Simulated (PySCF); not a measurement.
**Single-point calculation of CF3O3S (charge −1)**

- system: CF3O3S, charge −1, SMILES [O-]S(=O)(=O)C(F)(F)F
- method: SVWN5/def2-SVP, RKS (PySCF 2.14.0)

The geometry comes from this level: PBE0-D4/def2-TZVPD.

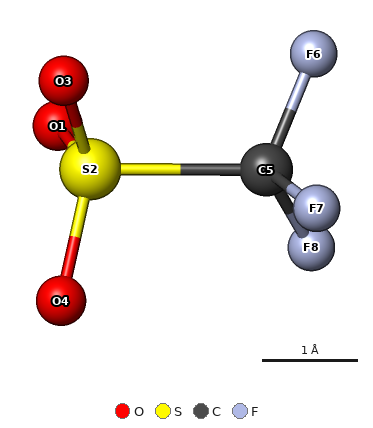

The input geometry (ball-and-stick view, seen on its broad side; atoms are numbered from 1 in the order of the input). Bond lengths as drawn: C–F 1.34 Å, C–S 1.85 Å and O–S 1.45 Å.

## Input file (run.py)
```python
from pyscf import gto, dft

mol = gto.Mole()
mol.atom = '''
O     -0.452120    -1.793850     0.534600
S      0.514500    -0.855220     0.007850
O      1.622110    -0.542800     0.884460
O      0.853150    -1.026290    -1.388190
C     -0.440870     0.732840    -0.006730
F     -0.854330     1.079580     1.221330
F      0.292430     1.753940    -0.474640
F     -1.534870     0.651830    -0.778680
'''
mol.max_memory = 1860
mol.charge = -1
mol.spin = 0
mol.basis = 'def2-svp'
mol.verbose = 4
mol.build()

ks = dft.RKS(mol)
ks.xc = 'svwn'
ks.conv_tol = 1e-10
ks.grids.level = 5
ks.kernel()
if not ks.converged:
    ks = ks.newton().run(ks.mo_coeff, ks.mo_occ)

e_final = ks.e_tot
print('E(%s) = %.9f' % ('SVWN5', e_final))
```

Command:
```bash
OMP_NUM_THREADS=1 python run.py
```

## Output
```
[file] SyntaxWarning: invalid escape sequence '\W'
  S = {(paw_set(r)[0], bool(re.search(r"spin_orbit\W+true|paw_fr", str((r.get("files") or {}).get("input") or "")) or re.search("(?i)spin.orbit\W+(value\W+)?(true|yes)|value\W+spin-orbit", json.dumps(r.get("inputs"), default=str)))) for r in records}

PySCF version 2.14.0

[INPUT] num. atoms = 8
[INPUT] num. electrons = 74
[INPUT] charge = -1
[INPUT] spin (= nelec alpha-beta = 2S) = 0
[INPUT] symmetry False subgroup None
[INPUT] Mole.unit = angstrom
[INPUT] Symbol           X                Y                Z      unit          X                Y                Z       unit  Magmom
[INPUT]  1 O     -0.452120000000  -1.793850000000   0.534600000000 AA   -0.854382975438  -3.389885208551   1.010247586192 Bohr   0.0
[INPUT]  2 S      0.514500000000  -0.855220000000   0.007850000000 AA    0.972264091089  -1.616131576251   0.014834350078 Bohr   0.0
[INPUT]  3 O      1.622110000000  -0.542800000000   0.884460000000 AA    3.065343643918  -1.025743340414   1.671387168133 Bohr   0.0
[INPUT]  4 O      0.853150000000  -1.026290000000  -1.388190000000 AA    1.612219843173  -1.939407024380  -2.623298908860 Bohr   0.0
[INPUT]  5 C     -0.440870000000   0.732840000000  -0.006730000000 AA   -0.833123556537   1.384866893126  -0.012717856818 Bohr   0.0
[INPUT]  6 F     -0.854330000000   1.079580000000   1.221330000000 AA   -1.614449720000   2.040110529558   2.307979207715 Bohr   0.0
[INPUT]  7 F      0.292430000000   1.753940000000  -0.474640000000 AA    0.552612610607   3.314466238920  -0.896939607764 Bohr   0.0
[INPUT]  8 F     -1.534870000000   0.651830000000  -0.778680000000 AA   -2.900483936811   1.231780179775  -1.471491938676 Bohr   0.0

nuclear repulsion = 555.370022040486
number of shells = 50
number of NR pGTOs = 204
number of NR cGTOs = 116
basis = def2-svp
ecp = {}

******** <class 'pyscf.dft.rks.RKS'> ********
method = RKS
initial guess = minao
damping factor = 0
level_shift factor = 0
DIIS = <class 'pyscf.scf.diis.CDIIS'>
diis_start_cycle = 1
diis_space = 8
diis_damp = 0
SCF conv_tol = 1e-10
SCF conv_tol_grad = None
SCF max_cycles = 50
direct_scf = True
direct_scf_tol = 1e-13
XC library pyscf.dft.libxc version 7.0.0
    S. Lehtola, C. Steigemann, M. J.T. Oliveira, and M. A.L. Marques.,  SoftwareX 7, 1–5 (2018)
XC functionals = svwn
    P. A. M. Dirac.,  Math. Proc. Cambridge Philos. Soc. 26, 376 (1930)
    F. Bloch.,  Z. Phys. 57, 545 (1929)
    S. H. Vosko, L. Wilk, and M. Nusair.,  Can. J. Phys. 58, 1200 (1980)
radial grids:
    Treutler-Ahlrichs [JCP 102, 346 (1995); DOI:10.1063/1.469408] (M4) radial grids

becke partition: Becke, JCP 88, 2547 (1988); DOI:10.1063/1.454033
pruning grids: <function nwchem_prune>
grids dens level: 5
symmetrized grids: False
atomic radii adjust function: <function treutler_atomic_radii_adjust>
small_rho_cutoff = 0
Set gradient conv threshold to 1e-05
Initial guess from minao.
tot grids = 346600
init E= -957.444888189991
  HOMO = -0.341227220345971  LUMO = -0.0199364520504131  gap/eV = 8.74277
cycle= 1 E= -955.305878874209  delta_E= 2.14  |g|= 1.68  |ddm|= 3.77
  HOMO = 0.160233761099034  LUMO = 0.167217791274877  gap/eV = 0.19005
cycle= 2 E= -952.483799779844  delta_E= 2.82  |g|= 4.15  |ddm|= 4.87
  HOMO = -0.0138210536396572  LUMO = 0.262419252809291  gap/eV = 7.51688
cycle= 3 E= -955.791129876246  delta_E= -3.31  |g|= 0.363  |ddm|= 3.99
  HOMO = -0.0218041217364582  LUMO = 0.225561314114327  gap/eV = 6.73116
cycle= 4 E= -955.813270738165  delta_E= -0.0221  |g|= 0.17  |ddm|= 0.635
  HOMO = -0.0266513247410161  LUMO = 0.241219835759401  gap/eV = 7.28915
cycle= 5 E= -955.81844335545  delta_E= -0.00517  |g|= 0.0513  |ddm|= 0.187
  HOMO = -0.021614020238339  LUMO = 0.244540811202079  gap/eV = 7.24244
cycle= 6 E= -955.818907699804  delta_E= -0.000464  |g|= 0.0114  |ddm|= 0.048
  HOMO = -0.0222197073405797  LUMO = 0.244485930601471  gap/eV = 7.25743
cycle= 7 E= -955.81892949496  delta_E= -2.18e-05  |g|= 0.00357  |ddm|= 0.00975
  HOMO = -0.0225635627812402  LUMO = 0.244650127933873  gap/eV = 7.27125
cycle= 8 E= -955.818932578641  delta_E= -3.08e-06  |g|= 0.000685  |ddm|= 0.00483
  HOMO = -0.0225713788904427  LUMO = 0.244670067489732  gap/eV = 7.27201
cycle= 9 E= -955.818932666964  delta_E= -8.83e-08  |g|= 0.00011  |ddm|= 0.000722
  HOMO = -0.0225788420796262  LUMO = 0.244667980437651  gap/eV = 7.27216
cycle= 10 E= -955.818932667445  delta_E= -4.81e-10  |g|= 9.86e-05  |ddm|= 0.000164
  HOMO = -0.0225781095196957  LUMO = 0.244667993844146  gap/eV = 7.27214
cycle= 11 E= -955.818932669198  delta_E= -1.75e-09  |g|= 2.4e-05  |ddm|= 0.000104
  HOMO = -0.0225769419787936  LUMO = 0.244668075174361  gap/eV = 7.27211
cycle= 12 E= -955.818932669309  delta_E= -1.12e-10  |g|= 2.25e-06  |ddm|= 2.23e-05
  HOMO = -0.0225771151938012  LUMO = 0.244668264305544  gap/eV = 7.27212
cycle= 13 E= -955.818932669312  delta_E= -2.96e-12  |g|= 3.89e-07  |ddm|= 3.13e-06
  HOMO = -0.0225771979543068  LUMO = 0.244668192094789  gap/eV = 7.27212
```

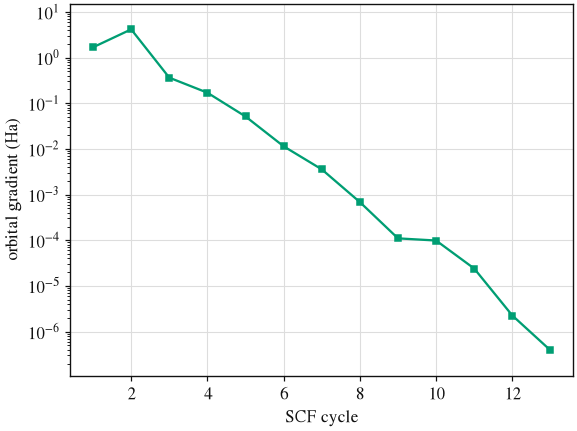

Convergence of the self-consistent field: orbital gradient against the SCF cycle. The residual comes down, with one marked jump up, by a factor of about 2.5, at step 2.

```
Extra cycle  E= -955.81893266931  delta_E= 2.27e-12  |g|= 5.41e-07  |ddm|= 7.33e-07
converged SCF energy = -955.81893266931
E(SVWN5) = -955.818932669
```

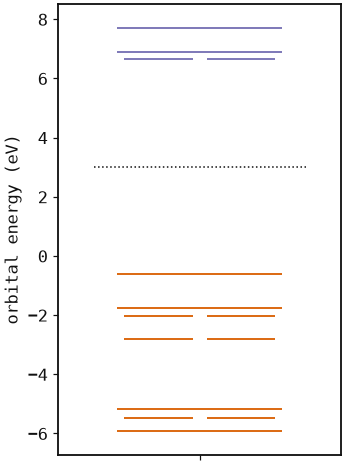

Orbital energies near the frontier; the dotted line parts filled from empty levels, and levels within 0.02 eV of each other stand side by side. Highest filled −0.61 eV, lowest empty 6.66 eV, 7.27 eV apart.

## Key numbers

- outcome: converged
- total energy: −955.818933 hartree
- basis functions: 116
- HOMO: −0.61 eV
- LUMO: 6.66 eV
- hardware: 1 thread of Arm Neoverse N1, 24 GiB of memory available, shared host
- wall time: 38 s
- peak memory: 0.45 GiB

## Notes

Further notes kept with the run: dipole of an ion depends on the origin.
